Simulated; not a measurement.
# AlHO (singlet): one geometry, many settings at scale of all distances = 0.871

Aim: run AlHO (singlet) at one geometry under a spread of methods and options, and see what each costs and gives.

The runs use an electronic-structure code, Gaussian basis; the settings change from run to run.

30 further runs of the same task are left out: 10 for a known fault of the program, 16 that didn't finish, 4 set aside as unsound or not needed.

## Step 1: What is computed

The geometry derives from a PBE0/def2-TZVP stationary point (not a proven minimum). All distances are scaled together.

3 atoms, charge 0, spin multiplicity 1.

Atoms are counted from 1 here; the program's logs count them from 0.

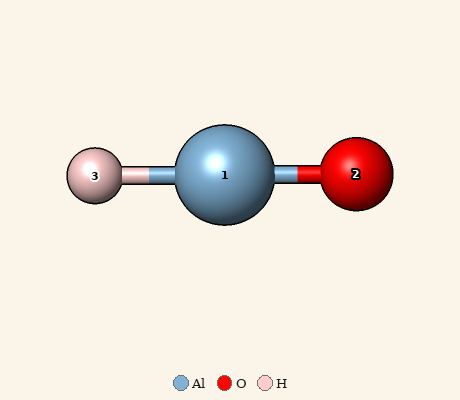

The geometry (aluminium light blue, oxygen red, hydrogen pink); atoms are numbered from 1 in the order of the file.

## Step 2: CCSD on UHF/6-31G

in.yaml reads:

```yaml
crystal:
  periodic: [false, false, false]
  atoms:
    - {symbol: Al, position_ang: [0.000000, 0.000000, 0.007378]}
    - {symbol: O, position_ang: [0.000000, 0.000000, -1.380776]}
    - {symbol: H, position_ang: [0.000000, 0.000000, 1.373398]}
basis:
  gaussian: {orbitals: 6-31G}
magnetization: {spin_polarized: true, initial_magnetization: 0}
correlation: {method: ccsd, electrons: all}
accuracy: high
scf: {lower_state_search: off}
```

Command:

```
dft run in.yaml --threads 1 --pin off --events-out ev --progress --plain --max-ram 2393MiB
```

The program printed:

```text
Functional definition: HF
  name "HF"
  cite "Fock, Z. Phys. 61, 126 (1930) doi:10.1007/BF01340294"
  parent pbe
  exchange = exact_x
  correlation = 0
these checks for a lower state are left out or cut short: stability, starts, cluster_reference, orbital_swaps, neighbouring_geometries, increment
469 factors; integrals over basis functions are off by at most 3.9e-9 eV
mean field evaluation 1: about -8624.0028 eV, gradient 3.7e1 eV
mean field evaluation 2: about -8624.0177 eV, gradient 3.7e1 eV
mean field evaluation 4: about -8630.4020 eV, gradient 2.1e0 eV
mean field evaluation 8: about -8630.4472 eV, gradient 1.1e-3 eV
mean field evaluation 16: about -8630.4472 eV, gradient 1.6e-8 eV
mean field -8630.44723100 eV, -317.1630858120 hartree, gradient 1.6e-8 eV, S^2 0.000000; 0 other end points of the search recorded, 0 dependent functions left out
reference -8630.44723100 eV, -317.1630858120 hartree; 11, 11 occupied and 13, 13 virtual orbitals, 469 factors
second order -4.90470372 eV of doubles, -0.00000000 eV of singles
cycle   1  -4.47274657 eV  change    4.3e-1 eV  update   1.4e-1
cycle   2  -4.77626131 eV  change   -3.0e-1 eV  update   5.6e-2
cycle   3  -4.86755678 eV  change   -9.1e-2 eV  update   2.5e-2
cycle   4  -4.86805213 eV  change   -5.0e-4 eV  update   4.6e-3
cycle   5  -4.86627534 eV  change    1.8e-3 eV  update   1.7e-3
cycle   6  -4.86674745 eV  change   -4.7e-4 eV  update   5.3e-4
cycle   7  -4.86669008 eV  change    5.7e-5 eV  update   1.6e-4
cycle   8  -4.86663659 eV  change    5.3e-5 eV  update   6.2e-5
cycle   9  -4.86664909 eV  change   -1.2e-5 eV  update   2.2e-5
cycle  10  -4.86664357 eV  change    5.5e-6 eV  update   1.0e-5
cycle  11  -4.86663653 eV  change    7.0e-6 eV  update   4.4e-6
cycle  12  -4.86663765 eV  change   -1.1e-6 eV  update   2.2e-6
cycle  13  -4.86663786 eV  change   -2.2e-7 eV  update   9.1e-7
cycle  14  -4.86663799 eV  change   -1.3e-7 eV  update   2.1e-7
cycle  15  -4.86663826 eV  change   -2.7e-7 eV  update   8.5e-8
cycle  16  -4.86663835 eV  change   -8.6e-8 eV  update   3.2e-8
cycle  17  -4.86663771 eV  change    6.4e-7 eV  update   1.3e-7
cycle  18  -4.86663776 eV  change   -5.2e-8 eV  update   7.0e-8
cycle  19  -4.86663774 eV  change    2.2e-8 eV  update   1.7e-8
cycle  20  -4.86663773 eV  change    7.9e-9 eV  update   6.0e-9
cycle  21  -4.86663773 eV  change  -4.0e-10 eV  update   2.6e-9
Total energy: -8635.31386873 eV, -317.3419314499 hartree
Checks for a lower state left out: stability, starts, cluster_reference, orbital_swaps, neighbouring_geometries, increment
```

Wall time 1.1 s (1 thread of Arm Neoverse N1, shared host).

From the report: ⟨S²⟩ of the determinant 0.000 (pure singlet: 0.00); correlation -4.8666 eV; T1 0.020; largest double amplitude 0.06.

## Step 3: CISDT/6-31G

in.yaml, as its differences from that of step 2:

```diff
@@ -8,5 +8,4 @@
   gaussian: {orbitals: 6-31G}
-magnetization: {spin_polarized: true, initial_magnetization: 0}
-correlation: {method: ccsd, electrons: all}
+correlation: {active_space: {ras: {orbitals: [5, 0, 13], electrons: 10, max_holes: 3, max_particles: 3}, fixed_orbitals: true}}
 accuracy: high
-scf: {lower_state_search: off}
+output: {forces: true}
```

Same command.

The program printed:

```text
Functional definition: HF
  name "HF"
  cite "Fock, Z. Phys. 61, 126 (1930) doi:10.1007/BF01340294"
  parent pbe
  exchange = exact_x
  correlation = 0
469 factors; integrals over basis functions are off by at most 3.9e-9 eV
mean field evaluation 1: about -8624.0028 eV, gradient 5.3e1 eV
mean field evaluation 2: about -8624.0177 eV, gradient 5.3e1 eV
mean field evaluation 4: about -8630.4020 eV, gradient 2.9e0 eV
mean field evaluation 8: about -8630.4472 eV, gradient 1.5e-3 eV
mean field evaluation 16: about -8630.4472 eV, gradient 2.4e-8 eV
mean field -8630.44723100 eV, -317.1630858120 hartree, gradient 2.4e-8 eV, S^2 0.000000; 0 other end points of the search recorded, 0 dependent functions left out
reference -8630.44723100 eV, -317.1630858120 hartree; 11, 11 occupied and 13, 13 virtual orbitals, 469 factors
state -8635.06100489 eV, -317.3326388752 hartree
the calculation of the forces begins
Total energy: -8635.06100489 eV, -317.3326388752 hartree
Atom 0 at     0.000000     0.000000     0.007378 Å, force     0.000000    -0.000000    16.489245 eV/Å
Atom 1 at     0.000000     0.000000    -1.380776 Å, force    -0.000000     0.000000   -21.310623 eV/Å
Atom 2 at     0.000000     0.000000     1.373398 Å, force    -0.000000     0.000000     4.821378 eV/Å
Dipole moment:    -0.000000     0.000000     0.902431 e Å
```

Wall time 2 s (1 thread of Arm Neoverse N1, shared host).

From the report: 29,284 determinants.

## Step 4: BCCD(T) on RHF/6-31++G**

in.yaml reads:

```yaml
crystal:
  periodic: [false, false, false]
  atoms:
    - {symbol: Al, position_ang: [0.000000, 0.000000, 0.007378]}
    - {symbol: O, position_ang: [0.000000, 0.000000, -1.380776]}
    - {symbol: H, position_ang: [0.000000, 0.000000, 1.373398]}
basis:
  gaussian: {orbitals: "6-31++G**"}
magnetization: {spin_polarized: false}
correlation: {method: bccd_t, electrons: outside_noble_gas}
scf: {lower_state_search: off}
```

The command is unchanged.

The program printed:

```text
Functional definition: HF
  name "HF"
  cite "Fock, Z. Phys. 61, 126 (1930) doi:10.1007/BF01340294"
  parent pbe
  exchange = exact_x
  correlation = 0
these checks for a lower state are left out or cut short: stability, starts, cluster_reference, orbital_swaps, neighbouring_geometries, increment
404 factors; integrals over basis functions are off by at most 1.0e-3 eV
mean field evaluation 1: about -8625.9895 eV, gradient 5.7e1 eV
mean field evaluation 2: about -8626.0040 eV, gradient 5.7e1 eV
mean field evaluation 4: about -8632.6773 eV, gradient 3.8e0 eV
mean field evaluation 8: about -8632.7395 eV, gradient 9.9e-4 eV
mean field -8632.73953926 eV, -317.2473265867 hartree, gradient 3.0e-6 eV, S^2 0.000000; 0 other end points of the search recorded, 0 dependent functions left out
6 core orbitals not correlated: weight in the atoms' cores, before any rotation towards them, 0.999 or more for the frozen orbitals, at most 0.001 for the correlated occupied ones
reference -8632.73953926 eV, -317.2473265867 hartree; 5, 5 occupied and 37, 37 virtual orbitals, 404 factors
second order -6.71241702 eV of doubles, -0.00000000 eV of singles
cycle   1  -6.49894833 eV  change    2.1e-1 eV  update   1.1e-1
cycle   2  -6.75140838 eV  change   -2.5e-1 eV  update   5.3e-2
cycle   3  -6.83487329 eV  change   -8.3e-2 eV  update   2.3e-2
cycle   4  -6.82661248 eV  change    8.3e-3 eV  update   7.6e-3
cycle   5  -6.82238410 eV  change    4.2e-3 eV  update   1.8e-3
cycle   6  -6.82274355 eV  change   -3.6e-4 eV  update   7.4e-4
cycle   7  -6.82278399 eV  change   -4.0e-5 eV  update   3.4e-4
cycle   8  -6.82254341 eV  change    2.4e-4 eV  update   1.5e-4
cycle   9  -6.82247737 eV  change    6.6e-5 eV  update   6.0e-5
cycle  10  -6.82252277 eV  change   -4.5e-5 eV  update   2.5e-5
cycle  11  -6.82251624 eV  change    6.5e-6 eV  update   1.1e-5
perturbative correction -0.25138528 eV, -0.0092382388 hartree
Total energy: -8639.81344079 eV, -317.5072876730 hartree
Checks for a lower state left out: stability, starts, cluster_reference, orbital_swaps, neighbouring_geometries, increment
```

It took 0.78 s on 1 thread of Arm Neoverse N1, shared host.

From the report: correlation -7.0739 eV; largest double amplitude 0.03.

## Step 5: CCSDT(Q)/B on RHF/STO-3G

in.yaml, as its differences from that of step 4:

```diff
@@ -7,5 +7,4 @@
 basis:
-  gaussian: {orbitals: "6-31++G**"}
+  gaussian: {orbitals: STO-3G}
 magnetization: {spin_polarized: false}
-correlation: {method: bccd_t, electrons: outside_noble_gas}
-scf: {lower_state_search: off}
+correlation: {method: ccsdt_q_b, electrons: valence}
```

Same command.

The program printed:

```text
Functional definition: HF
  name "HF"
  cite "Fock, Z. Phys. 61, 126 (1930) doi:10.1007/BF01340294"
  parent pbe
  exchange = exact_x
  correlation = 0
245 factors; integrals over basis functions are off by at most 2.8e-8 eV
mean field evaluation 1: about -8519.6800 eV, gradient 3.4e1 eV
mean field evaluation 2: about -8519.6894 eV, gradient 3.4e1 eV
mean field evaluation 4: about -8525.2244 eV, gradient 1.8e0 eV
mean field evaluation 8: about -8525.2427 eV, gradient 1.7e-2 eV
mean field evaluation 16: about -8525.2290 eV, gradient 4.3e-1 eV
mean field -8525.24273565 eV, -313.2968919179 hartree, gradient 2.9e-6 eV, S^2 0.000000; 0 other end points of the search recorded, 0 dependent functions left out
6 core orbitals not correlated: weight in the atoms' cores, before any rotation towards them, 0.999 or more for the frozen orbitals, at most 0.000 for the correlated occupied ones
reference -8525.24273565 eV, -313.2968919179 hartree; 5, 5 occupied and 4, 4 virtual orbitals, 245 factors
second order -2.88792650 eV of doubles, -0.00000000 eV of singles
cycle   1  -2.56209214 eV  change    3.3e-1 eV  update   1.8e-1
cycle   2  -3.14694533 eV  change   -5.8e-1 eV  update   1.4e-1
cycle   3  -3.35817584 eV  change   -2.1e-1 eV  update   2.5e-2
cycle   4  -3.37695520 eV  change   -1.9e-2 eV  update   1.2e-2
cycle   5  -3.36742821 eV  change    9.5e-3 eV  update   3.3e-3
cycle   6  -3.36988995 eV  change   -2.5e-3 eV  update   1.0e-3
cycle   7  -3.37131322 eV  change   -1.4e-3 eV  update   4.1e-4
cycle   8  -3.37124762 eV  change    6.6e-5 eV  update   1.1e-4
cycle   9  -3.37107257 eV  change    1.8e-4 eV  update   3.7e-5
cycle  10  -3.37116684 eV  change   -9.4e-5 eV  update   2.0e-5
cycle  11  -3.37116612 eV  change    7.2e-7 eV  update   4.7e-6
cycle  12  -3.37116375 eV  change    2.4e-6 eV  update   2.1e-6
cycle  13  -3.37116365 eV  change    1.1e-7 eV  update   1.1e-6
perturbative correction 0.06594734 eV, 0.0024235200 hartree
Total energy: -8528.54795195 eV, -313.4183563769 hartree
```

It took 0.66 s on 1 thread of Arm Neoverse N1, shared host.

From the report: correlation -3.3052 eV; T1 0.027; largest double amplitude 0.11.

## Step 6: CASSCF(14,8)/cc-pVDZ

in.yaml, as its differences from that of step 5:

```diff
@@ -7,4 +7,3 @@
 basis:
-  gaussian: {orbitals: STO-3G}
-magnetization: {spin_polarized: false}
-correlation: {method: ccsdt_q_b, electrons: valence}
+  gaussian: {orbitals: cc-pVDZ}
+correlation: {active_space: {window: {electrons: 14, orbitals: 8}}}
```

Launched as before.

The program printed:

```text
Functional definition: HF
  name "HF"
  cite "Fock, Z. Phys. 61, 126 (1930) doi:10.1007/BF01340294"
  parent pbe
  exchange = exact_x
  correlation = 0
354 factors; integrals over basis functions are off by at most 1.3e-3 eV
mean field evaluation 1: about -8626.3847 eV, gradient 5.3e1 eV
mean field evaluation 2: about -8626.3896 eV, gradient 5.3e1 eV
mean field evaluation 4: about -8632.6386 eV, gradient 3.1e0 eV
mean field evaluation 8: about -8632.6896 eV, gradient 1.0e-3 eV
mean field -8632.68963635 eV, -317.2454926887 hartree, gradient 1.1e-6 eV, S^2 0.000000; 0 other end points of the search recorded, 0 dependent functions left out
reference -8632.68963635 eV, -317.2454926887 hartree; 11, 11 occupied and 26, 26 virtual orbitals, 354 factors
state -8633.22667913 eV, -317.2652286467 hartree
Total energy: -8633.22667913 eV, -317.2652286467 hartree
```

Wall time 2.5 s (1 thread of Arm Neoverse N1, shared host).

From the report: 64 determinants; active occupations 2.00, 2.00, 2.00, 2.00, 2.00, 2.00, 1.97, 0.03.

(Continued in part 2 of 2.)
